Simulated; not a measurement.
## Effective band structure of MgCu2SiS4

Aim: the bands of MgCu2SiS4 unfolded onto the small cell's zone, to see what the superstructure does to them.

Main program and level: unnamed code; DFT, LDA, plane-wave PAW, default files, scalar-relativistic.

## Step 1: The starting structure

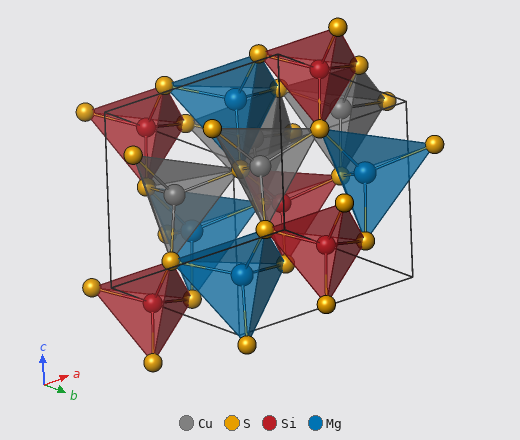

The cell as given, from a free direction (copper grey, sulfur orange, silicon red, magnesium blue). Some periodic images of atoms are drawn too.

## Step 2: Effective bands

The supercell folds the bands of 4 small cells together. Projecting each state on the small cell's wave vectors undoes that and gives the initial-state part of what angle-resolved photoemission maps, without matrix elements.

Contents of input.yaml:

```yaml
crystal:
  lattice:
    - [7.563, 0.0, 0.0]
    - [0.0, 6.448, 0.0]
    - [0.0, 0.0, 6.179]
  atoms:
    - { symbol: Cu, position: [0.75258, 0.82247, 0.9935] }
    - { symbol: Cu, position: [0.74742, 0.17753, 0.4935] }
    - { symbol: Cu, position: [0.24742, 0.82247, 0.9935] }
    - { symbol: Cu, position: [0.25258, 0.17753, 0.4935] }
    - { symbol: S, position: [0.5, 0.3632, 0.6078] }
    - { symbol: S, position: [0.0, 0.6368, 0.1078] }
    - { symbol: S, position: [0.5, 0.6917, 0.1574] }
    - { symbol: S, position: [0.0, 0.3083, 0.6574] }
    - { symbol: S, position: [0.7286, 0.8357, 0.621] }
    - { symbol: S, position: [0.7714, 0.1643, 0.121] }
    - { symbol: S, position: [0.2714, 0.8357, 0.621] }
    - { symbol: S, position: [0.2286, 0.1643, 0.121] }
    - { symbol: Si, position: [0.5, 0.6773, 0.5001] }
    - { symbol: Si, position: [0.0, 0.3227, 0.0001] }
    - { symbol: Mg, position: [0.5, 0.3456, 0.0008] }
    - { symbol: Mg, position: [0.0, 0.6544, 0.5008] }
kpoints:
  mp_grid: { grid: [4, 4, 4] }
  band_path:
    path:
      - [0.0, 0.0, 0.0]
      - [0.5, 0.0, 0.0]
      - [0.5, 0.5, 0.0]
      - [0.0, 0.5, 0.0]
      - [0.0, 0.0, 0.0]
      - [0.0, 0.0, 0.5]
      - [0.5, 0.0, 0.5]
      - [0.5, 0.5, 0.5]
      - [0.0, 0.5, 0.5]
      - [0.0, 0.0, 0.5]
    npoints: 5
scf:
  occupations: { method: fermi_dirac, width: 0.02 }
  n_extra_bands: 16
hamiltonian:
  xc: lda
  pseudopotentials: { kind: paw }
output:
  forces: true
  stress: true
  dos:
    projected: true
    de: 0.05
    e_range: [-30, 12]
    nscf_kmesh: { grid: [6, 6, 6] }
  fatbands: true
  eigenstates:
    kpoints:
      - [0.0, 0.0, 0.0]
      - [0.08464317, 0.04101175, 0.0]
      - [0.16928633, 0.0820235, 0.0]
      - [0.2539295, 0.12303525, 0.0]
      - [0.33857267, 0.164047, 0.0]
      - [0.42321583, 0.20505875, 0.0]
      # [... 48 more points ...]
      - [0.293443, 0.07550017, -0.5]
      - [0.348988, -0.007828, -0.5]
    e_range: [-7.0, 6.0]
    unfold: { supercell_matrix: [[2, 2, 0], [1, -1, 0], [0, 0, -1]] }
```

Command:

```bash
> dft run input.yaml --threads 4 --pin off --max-ram 10240MiB --backend cpu --events-out ev --progress --plain --runs-dir out
```

Numbers of over 12 decimals in the logs are rounded to 6 here.

Log:

```text
scf.n_extra_bands = 16 over 76 filled bands (N_el = 152.0): the run solves 92 bands
Engine: dft, x86_64-unknown-linux-gnu
Pseudopotentials: kind: paw
Pseudopotential: Cu, paw, valence charge 19, recommended cutoff 420 eV (normal), Cu.paw
Pseudopotential: S, paw, valence charge 6, recommended cutoff 420 eV (normal), S.paw
Pseudopotential: Si, paw, valence charge 4, recommended cutoff 420 eV (normal), Si.paw
Pseudopotential: Mg, paw, valence charge 10, recommended cutoff 420 eV (normal), Mg.paw
Functional definition: SPW92
  exchange = slater_x
  correlation = pw_c
Crystal: 16 atoms, lattice volume = 301.326 Å³
Basis set: ecut = 420 eV, 5913 PW (Γ)
Bands: 92, of which v1, the nominal top of the filled ones, is band 76 counted from 1 (75 counted from 0)
Symmetry: 4 space group operations
Space group: Pmn21 (ITA 31), of the structure as read, at distance tolerance 6.7e-5 Å
k-points: 27 of 64 (time reversal used)
Non-local potential: Cu, projectors of the file, l = 0: 3, l = 1: 2, l = 2: 3, l = 3: 1
Non-local potential: S, projectors of the file, l = 0: 2, l = 1: 2, l = 2: 2
Non-local potential: Si, projectors of the file, l = 0: 2, l = 1: 2, l = 2: 2
Non-local potential: Mg, projectors of the file, l = 0: 3, l = 1: 2, l = 2: 1
PAW form: soft (Blöchl's): semilocal exchange-correlation on the pseudo side does not see the compensation charge
PAW frozen core: Cu, regenerated for the run's functional, and the local potential with it (the file was generated under x = pbe(κ = 0.804, μ = 0.219515), c = pbe(β = 0.066725))
PAW frozen core: S, regenerated for the run's functional, and the local potential with it (the file was generated under x = pbe(κ = 0.804, μ = 0.219515), c = pbe(β = 0.066725))
PAW frozen core: Si, regenerated for the run's functional, and the local potential with it (the file was generated under x = pbe(κ = 0.804, μ = 0.219515), c = pbe(β = 0.066725))
PAW frozen core: Mg, regenerated for the run's functional, and the local potential with it (the file was generated under x = pbe(κ = 0.804, μ = 0.219515), c = pbe(β = 0.066725))
PAW one-centre angular grid: Cu, 590 points (default); XC on 64 Gauss nodes
PAW one-centre angular grid: S, 110 points (default); XC on 64 Gauss nodes
PAW one-centre angular grid: Si, 110 points (default); XC on 64 Gauss nodes
PAW one-centre angular grid: Mg, 110 points (default); XC on 64 Gauss nodes
Initial density: superposition of atomic densities (neutral atoms: chi_scale 0, normalization atom), corrected by the library's trained network
Initial wavefunctions: pseudopotential atomic-orbital guess
Functional: x = slater, c = lda
SCF iter   1: F=—  HF=-38211.429408 eV  |F-HF|=—  |Δ(HF+E_count)|=         —  Δρ=1.11e-2  dr2=1.95e-1  ethr=1.77e-3  ⟨swp⟩=6.9  Hψ=10320  notcnv=0  defer=35
preconditioner: auto → Resta (q_TF=auto, 2.434 Å⁻¹)  ε∞=7.5  [insulator: Δε(μ)=1.553 eV  Ē_g=8.567 eV  σ=0.020 eV  W_gap=1.00  n_scr=80 (ndim 8)  ℏωp=21.8 eV  f_vac=0.030  D(μ)=0.00/eV (n_scr^D=0)  ε∞_Penn≈7.5]
SCF iter   2: F=—  HF=-38211.415768 eV  |F-HF|=—  |Δ(HF+E_count)|=   1.36e-2  Δρ=8.15e-3  dr2=1.56e-1  ethr=1.28e-4  ⟨swp⟩=2.0  Hψ=5114  notcnv=0  defer=232
SCF iter   3: F=—  HF=-38211.379813 eV  |F-HF|=—  |Δ(HF+E_count)|=   3.60e-2  Δρ=3.48e-3  dr2=2.29e-2  ethr=1.03e-4  ⟨swp⟩=2.0  Hψ=3289  notcnv=0  defer=232
SCF iter   4: F=—  HF=-38211.373381 eV  |F-HF|=—  |Δ(HF+E_count)|=   6.43e-3  Δρ=7.39e-4  dr2=1.56e-3  ethr=1.51e-5  ⟨swp⟩=2.4  Hψ=3849  notcnv=0  defer=232
SCF iter   5: F=—  HF=-38211.373050 eV  |F-HF|=—  |Δ(HF+E_count)|=   3.31e-4  Δρ=1.66e-4  dr2=1.02e-4  ethr=1.02e-6  ⟨swp⟩=2.4  Hψ=3446  notcnv=0  defer=232
SCF iter   6: F=—  HF=-38211.373045 eV  |F-HF|=—  |Δ(HF+E_count)|=   5.04e-6  Δρ=6.09e-5  dr2=1.14e-5  ethr=6.71e-8  ⟨swp⟩=2.3  Hψ=3323  notcnv=0  defer=232
SCF iter   7: F=—  HF=-38211.373087 eV  |F-HF|=—  |Δ(HF+E_count)|=   4.19e-5  Δρ=1.55e-5  dr2=7.85e-7  ethr=7.50e-9  ⟨swp⟩=2.1  Hψ=3390  notcnv=0  defer=232
SCF iter   8: F=—  HF=-38211.373087 eV  |F-HF|=—  |Δ(HF+E_count)|=   1.21e-7  Δρ=9.27e-6  dr2=2.15e-7  ethr=6.58e-11  ⟨swp⟩=10.7  Hψ=11079  notcnv=0
SCF iter   9: F=-38211.373087 eV  HF=-38211.373087 eV  |F-HF|=9.94e-9  |Δ(HF+E_count)|=   3.68e-8  Δρ=3.03e-6  dr2=2.11e-8  ethr=6.58e-11  ⟨swp⟩=4.3  Hψ=8006  notcnv=0
SCF 1 converged in 9 iterations: F = -38211.373087 eV  dr2 = 2.11e-8
  greatest PAW one-centre occupation: 1.000 electrons in one spin orbital (limit 2), on the Mg atom at site 15 (counted from 0), in its partial waves of l = 1
NSCF: frozen V_eff on 46 k-points
NSCF: frozen V_eff on 64 k-points
[...]
SCF converged after 9 iterations
Free energy (F): -38211.373087 eV
Harris-Foulkes:  -38211.373087 eV  (|F-HF|=9.94e-9)
Internal energy: -38211.373087 eV  (E = F + TS)
E sigma→0 (E₀):  -38211.373087 eV
Fermi energy:    7.827254 eV
--- Per-component energies (eV) ---
  E_band       = -2753.275286
  E_kinetic    = 2306.010789
  E_local      = -28560.737924  (includes V_loc(G=0)·N_el)
  E_nonlocal   = 2088.456184
  E_hartree    = 12357.538668
  E_xc         = -1293.651732
  E_vxc        = -1333.498374  (∫ρ·V_xc dr)
  E_paw        = -12467.376657  (= ΣΔE_a)
  E_vpaw       = -1968.557607  (= ΣTr[D̂ρ^β])
  E_aug_tail   = 0.000837  (compensation charges beyond the density's cutoff)
  E_ewald      = -12645.107093
  E_core_change = 3.493841  (= ΣΔE_core)
  E_smearing   = -0.000000  (= −TS)
  E_closure    = -0.000000  (closes the sum)
  Σ components = -38211.373087   (vs F -38211.373087, Δ=0.00e0)
--- Forces (eV/Å), atoms counted from 1 ---
  atom   1  Cu    -0.01729112     0.02061093     0.00715498
  atom   2  Cu     0.01729112    -0.02061093     0.00715498
  atom   3  Cu     0.01729112     0.02061093     0.00715498
  atom   4  Cu    -0.01729112    -0.02061093     0.00715498
  atom   5  S      0.00000000    -0.57327826    -0.32608323
  atom   6  S     -0.00000000     0.57327826    -0.32608323
  atom   7  S      0.00000000     0.31740849    -0.64904372
  atom   8  S      0.00000000    -0.31740849    -0.64904372
  atom   9  S      0.10999451     0.38868984     0.29954955
  atom  10  S     -0.10999451    -0.38868984     0.29954955
  atom  11  S     -0.10999451     0.38868984     0.29954955
  atom  12  S      0.10999451    -0.38868984     0.29954955
  atom  13  Si    -0.00000000     0.09039544     0.22055047
  atom  14  Si    -0.00000000    -0.09039544     0.22055047
  atom  15  Mg     0.00000000    -0.01701506     0.14116584
  atom  16  Mg     0.00000000     0.01701506     0.14116584
  max |Σ_I F_I| component: 3.17e-6 eV/Å
--- Stress (GPa, compression-positive) ---
       -4.463021       0.000000       0.000000
        0.000000      -4.177203       0.000000
        0.000000       0.000000      -3.552864
  P = ⅓ Tr σ = -4.0644 GPa (-40.644 kbar)
--- Band table (eV; the first three rows and the last of 27) ---
  k-point 0: bands = [... 72 lower, 6.7454, 6.7676, 6.8837, 7.0029, 8.6496, 9.3334, 9.5280, 10.1567, ... 12 higher]
  k-point 1: bands = [... 72 lower, 6.4982, 6.6409, 6.8212, 6.8987, 9.1634, 9.2152, 9.7645, 9.8177, ... 12 higher]
  k-point 2: bands = [... 72 lower, 6.6080, 6.6080, 6.7381, 6.7381, 9.1568, 9.1568, 9.8884, 9.8884, ... 12 higher]
  k-point 26: bands = [... 72 lower, 6.1815, 6.1815, 6.4482, 6.4482, 9.7320, 9.7320, 10.0761, 10.0761, ... 12 higher]
```

Elapsed: 97 s, on 4 threads of Intel Xeon Platinum 8488C (Sapphire Rapids), shared host; peak memory 1.7 GiB.

The column dr2 measures how far the density is from self-consistency, as an energy; F and HF (Harris–Foulkes) agree once it is small.

This step gave:

| Quantity | Value |
| --- | --- |
| free energy | -38211.3731 eV |
| Fermi energy | 7.827 eV |
| symmetry operations | 4 |
| pressure | -4.064 GPa |
| gap on the k-mesh | 1.647 eV |
| zero of energy | valence-band maximum |
| share of occupied states in no projected shell | 0.0138 of the occupied states in the window |
| gap on the path | 1.647 eV |
| least direct gap on the path | 1.647 eV |
| valence top on path | 0 eV |

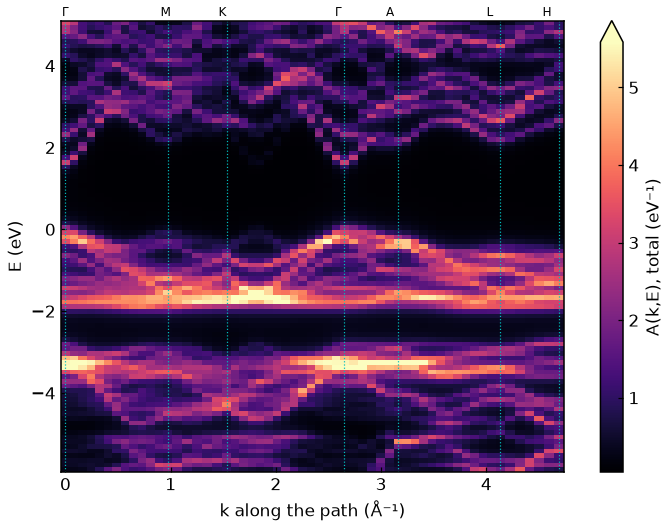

A(k,E), total over k along the path and E. Zero: valence-band maximum.

The electronic bands at the labelled points (eV, zero at the valence-band maximum; v1 is the highest filled band, c1 the lowest empty one):

| point | v4 | v3 | v2 | v1 | c1 | c2 | c3 | c4 |
| --- | --- | --- | --- | --- | --- | --- | --- | --- |
| Γ | -0.26 | -0.23 | -0.12 | 0.00 | 1.65 | 2.33 | 2.52 | 3.15 |
| X | -0.52 | -0.52 | -0.49 | -0.49 | 2.85 | 2.85 | 3.05 | 3.05 |
| S | -0.66 | -0.66 | -0.46 | -0.46 | 3.03 | 3.03 | 3.22 | 3.22 |
| Y | -0.39 | -0.39 | -0.33 | -0.08 | 2.20 | 2.64 | 2.81 | 2.92 |
| Γ | -0.26 | -0.23 | -0.12 | 0.00 | 1.65 | 2.33 | 2.52 | 3.15 |
| Z | -0.40 | -0.40 | -0.27 | -0.27 | 2.15 | 2.15 | 2.89 | 2.89 |
| U | -0.69 | -0.69 | -0.61 | -0.61 | 2.75 | 2.75 | 3.17 | 3.17 |
| R | -0.82 | -0.82 | -0.56 | -0.56 | 2.73 | 2.73 | 3.07 | 3.07 |
| T | -0.65 | -0.65 | -0.41 | -0.41 | 2.21 | 2.21 | 2.67 | 2.67 |
| Z | -0.40 | -0.40 | -0.27 | -0.27 | 2.15 | 2.15 | 2.89 | 2.89 |

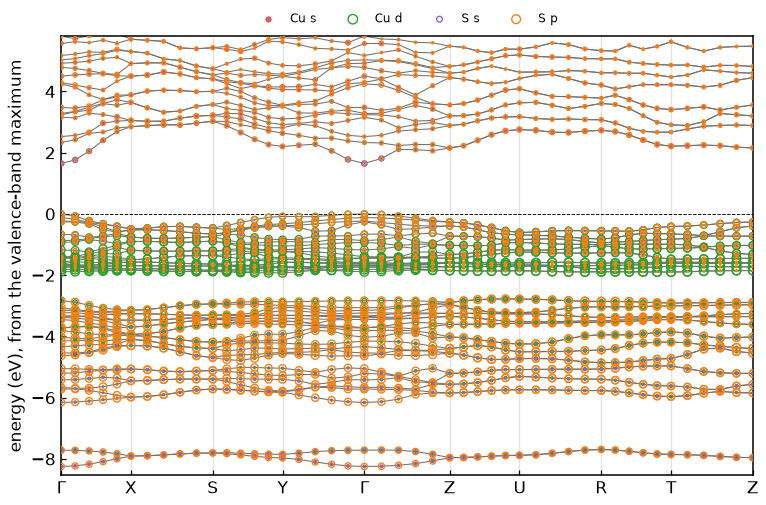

Electronic bands along the path; dots are coloured as in the legend, and their area grows with the weight.

Peaks of A(k,E) at the labelled points: for each region the eleven nearest the zero at most, each over 6 % of that point's highest, and the highest may be left out; weight and spread sum the levels within three half widths or 0.3 eV, so near peaks share levels. Peaks of the spectral function, the first 40 of 66 rows:

| point | weight on | E (eV) | A (1/eV) | weight near the peak | rms spread of levels (eV) |
| --- | --- | --- | --- | --- | --- |
| Γ | total | -3.34 | 6.54 | 3.084 | 0.121 |
| Γ | total | -2.84 | 2.058 | 0.708 | 0.115 |
| Γ | total | -1.74 | 4.19 | 1.876 | 0.147 |
| Γ | total | -1.44 | 3.141 | 1.729 | 0.204 |
| Γ | total | -1.18 | 2.198 | 1.14 | 0.151 |
| Γ | total | -0.88 | 1.147 | 0.63 | 0.102 |
| Γ | total | -0.66 | 2.254 | 0.63 | 0.102 |
| Γ | total | -0.24 | 4.912 | 1.976 | 0.104 |
| Γ | total | 1.64 | 3.155 | 0.774 | 0 |
| Γ | total | 2.32 | 2.468 | 0.743 | 0.081 |
| Γ | total | 3.26 | 1.776 | 0.741 | 0.119 |
| M | total | -3.5 | 3.712 | 1.445 | 0.099 |
| M | total | -3.04 | 2.397 | 1.137 | 0.151 |
| M | total | -1.74 | 5.071 | 2.947 | 0.15 |
| M | total | -1.58 | 5.331 | 2.577 | 0.125 |
| M | total | -1.22 | 4.469 | 1.844 | 0.148 |
| M | total | -0.34 | 1.957 | 0.659 | 0.116 |
| M | total | -0.1 | 0.91 | 0.659 | 0.116 |
| M | total | 2.2 | 1.025 | 0.233 | 0 |
| M | total | 2.82 | 2.198 | 1.006 | 0.152 |
| M | total | 3.1 | 1.562 | 0.88 | 0.126 |
| M | total | 3.52 | 3.7 | 0.975 | 0.025 |
| K | total | -3.98 | 2.219 | 1.857 | 0.219 |
| K | total | -3.68 | 2.588 | 1.444 | 0.169 |
| K | total | -3.48 | 2.638 | 1.441 | 0.176 |
| K | total | -3.22 | 1.73 | 0.859 | 0.134 |
| K | total | -1.78 | 5.279 | 2.549 | 0.111 |
| K | total | -1.68 | 5.113 | 2.726 | 0.131 |
| K | total | -1.16 | 3.177 | 1.327 | 0.13 |
| K | total | -0.68 | 3.131 | 1.06 | 0.126 |
| K | total | 2.72 | 2.628 | 0.781 | 0.062 |
| K | total | 3.08 | 0.786 | 0.19 | 0.044 |
| K | total | 3.78 | 1.13 | 0.455 | 0.1 |
| A | total | -3.26 | 6.69 | 2.293 | 0.106 |
| A | total | -2.9 | 3.158 | 0.783 | 0.035 |
| A | total | -1.6 | 5.673 | 2.261 | 0.142 |
| A | total | -1.04 | 3.271 | 0.927 | 0.118 |
| A | total | -0.72 | 0.887 | 0.067 | 0 |
| A | total | -0.38 | 5.076 | 1.94 | 0.065 |
| A | total | -0.28 | 5.093 | 1.94 | 0.065 |

Edge weights, by row:

| state (among the solved points) | E (eV) | k1 | k2 | k3 | weight |
| --- | --- | --- | --- | --- | --- |
| valence top | 0 | 0 | 0 | 0 | 0.496 |
| valence top | 0 | 0.5 | 0.5 | 0 | 0.366 |
| valence top | 0 | 0.25 | 0.25 | 0 | 0.069 |
| valence top | 0 | 0.75 | 0.75 | 0 | 0.069 |
| conduction bottom | 1.647 | 0 | 0 | 0 | 0.774 |
| conduction bottom | 1.647 | 0.5 | 0.5 | 0 | 0.078 |
| conduction bottom | 1.647 | 0.25 | 0.25 | 0 | 0.074 |
| conduction bottom | 1.647 | 0.75 | 0.75 | 0 | 0.074 |

The DOS has structure finer than the step of the table below, so its rows give means over 2 eV, whole bins alone (the curve runs from -16.2 to 4.85 eV). Peaks (eV: height): total -12.9: 35.7, -3.3: 33.5, -1.7: 49.0, -1.1: 25.1; Cu 3d -3.3: 11.1, -1.7: 46.7; S 3p -5.7: 13.7, -5.1: 11.0, -4.2: 13.5, -3.3: 21.5; S 3s -14.3: 11.6, -12.9: 29.7; Si 3p -12.9: 4.44, -5.7: 3.48, 3.1: 3.14, 3.6: 3.01.

* holds the states left over by the projection beside any projected weight of its own, shared among the starred shells. DOS against E, zero at the valence-band maximum; means over each step; 7 of 10 lines; values in states/eV/cell:

| E (eV) | total | Cu 3d | S 3p | S 3s | Si 3p | Cu 4s | Si 3s |
| --- | --- | --- | --- | --- | --- | --- | --- |
| -14 | 5.83 | 0.0609 | 0.111 | 4.20 | 0.491 | 0.317 | 0.491 |
| -12 | 2.17 | 0.0375 | 0.00581 | 1.80 | 0.269 | 0.0276 | 0.00210 |
| -10 | 0 | 0 | 0 | 0 | 0 | 0 | 0 |
| -8 | 2.00 | 0.0480 | 0.947 | 0.355 | 0.00517 | 0.0752 | 0.521 |
| -6 | 5.89 | 0.282 | 3.92 | 0.125 | 0.968 | 0.395 | 0.00684 |
| -4 | 14.5 | 3.33 | 9.90 | 0.151 | 0.295 | 0.354 | 0.0118 |
| -2 | 14.9 | 11.9 | 2.36 | 0.149 | 0.134 | 0.0520 | 0.0445 |
| 0 | 6.74 | 4.02 | 2.29 | 0.0996 | 0.0844 | 0.0216 | 0.0107 |
| 2 | 3.02 | 0.0768 | 0.631 | 0.267 | 0.480 | 0.197 | 0.370 |

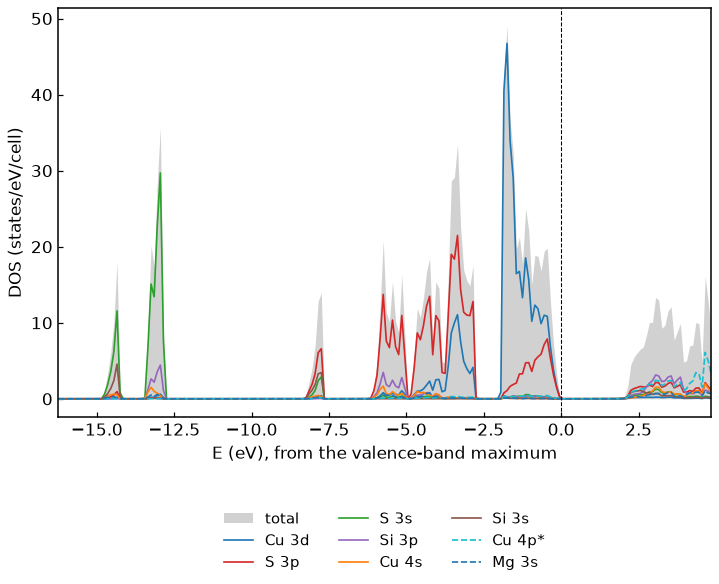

DOS against E.

This run's widths, added to any smearing of the DOS itself: Gaussian 0.45 eV, Lorentzian 0.2 eV plus 0.03 an eV of depth. Intensity against binding energy, zero at the valence-band maximum; values in % of the maximum within 13 eV:

| binding energy (eV) | 21.2 eV | 100 eV | 1486.7 eV | 9251.7 eV |
| --- | --- | --- | --- | --- |
| 0 | 16.8 | 11.5 | 12.3 | 2.74 |
| 2 | 46.3 | 56.0 | 55.9 | 9.36 |
| 4 | 65.3 | 19.8 | 25.9 | 11.5 |
| 6 | 26.2 | 5.61 | 9.22 | 7.60 |
| 8 | 12.6 | 3.37 | 10.7 | 16.1 |
| 10 | 0.656 | 0.348 | 1.14 | 1.89 |
| 12 | - | 1.09 | 6.14 | 12.3 |
| 14 | - | 2.70 | 16.4 | 33.1 |
| 16 | - | 0.303 | 1.63 | 3.20 |

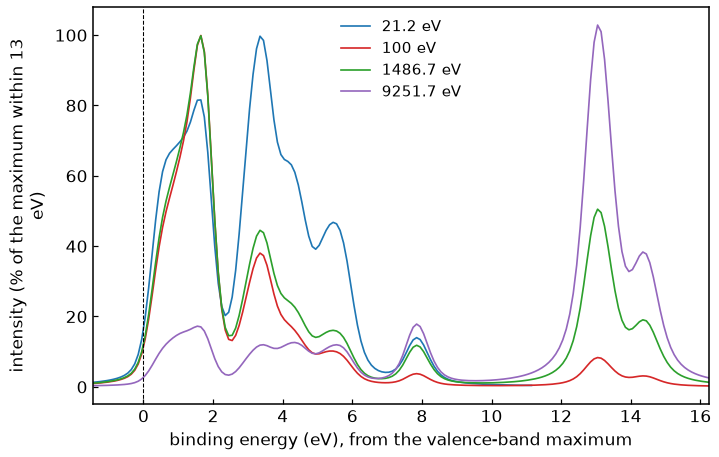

Intensity, plotted against binding energy.

Maxima picked by a test of local sharpness, so broad peaks and shoulders can be missing; peaks within 0.45 eV of a curve's cut are left out. Valence peaks, by row:

| photon energy (eV) | binding energy (eV) | height (% of the maximum within 13 eV) | main shell | its share (%) |
| --- | --- | --- | --- | --- |
| 21.2 | 7.873 | 14 | S 3p | 90.44 |
| 21.2 | 5.473 | 46.81 | S 3p | 92.65 |
| 21.2 | 3.373 | 100 | S 3p | 81.16 |
| 21.2 | 1.623 | 82.09 | Cu 3d | 83.56 |
| 100 | 13.07 | 8.344 | S 3s | 82.74 |
| 100 | 5.423 | 10.2 | S 3p | 59.92 |
| 100 | 3.373 | 38.11 | Cu 3d | 69.29 |
| 100 | 1.623 | 100 | Cu 3d | 97.73 |
| 1487 | 14.37 | 19.1 | S 3s | 81.79 |
| 1487 | 13.07 | 50.68 | S 3s | 95.27 |
| 1487 | 7.873 | 11.83 | S 3s | 39.13 |
| 1487 | 5.423 | 16.07 | S 3p | 58.77 |
| 1487 | 3.373 | 44.64 | Cu 3d | 57.5 |
| 1487 | 1.623 | 100 | Cu 3d | 94.98 |
| 9252 | 14.37 | 38.43 | S 3s | 83.92 |
| 9252 | 13.07 | 103.2 | S 3s | 96.56 |
| 9252 | 7.873 | 17.87 | S 3s | 53.49 |
| 9252 | 5.523 | 11.96 | Cu 4s | 37.37 |
| 9252 | 4.323 | 12.63 | S 3p | 32.04 |
| 9252 | 3.423 | 11.99 | S 3p | 49.16 |
| 9252 | 1.573 | 17.29 | Cu 3d | 67.83 |

(Continued in part 2 of 2.)

[Logs are printed without paths, hosts, clocks, repeated set-up lines and the standing remarks that a program may print on its own settings, such as how far it seeks lower states.]

[Hosts, paths, dates, database ids (printed as entryN), source tags and the programs' standing remarks are cut or masked in the printed files.]

[Maps of the electrostatic potential energy from the program leave out the sawtooth potential of an applied field or a dipole correction, so their vacuum need not be flat; work functions include it.]
